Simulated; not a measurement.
# GdAlGa: which moments are parallel?

GdAlGa (space group P6̄m2, No. 187). Collinear spins, PBEsol+U. Red arrows stand for moments up, blue ones for moments down; the arrows' direction in space is only a way to draw them. Other atoms are drawn small. Thin lines mark a cell that repeats in the calculation.

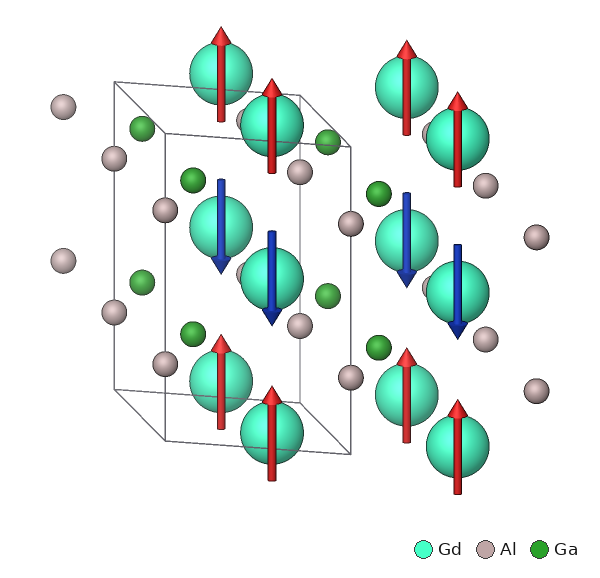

The Gd atoms carry 7.11 μB each, as the program attributes them to the atoms. Counted once each, as many moments point up as down, so the order is antiferromagnetic; the picture shows some atoms more than once. Seen from any one Gd atom, both Gd at 3.71 Å are antiparallel; all six Gd at 4.45 Å are parallel; all twelve Gd at 5.80 Å are antiparallel. Whether this order is the lowest in energy takes runs of other orders to tell.

The run (SCF, PBEsol+U, spin-polarised, GdAlGa, 6 atoms, k-mesh 10×10×5, cutoff 420 eV) took 12 s on 4 threads of Arm Neoverse V2, shared host.
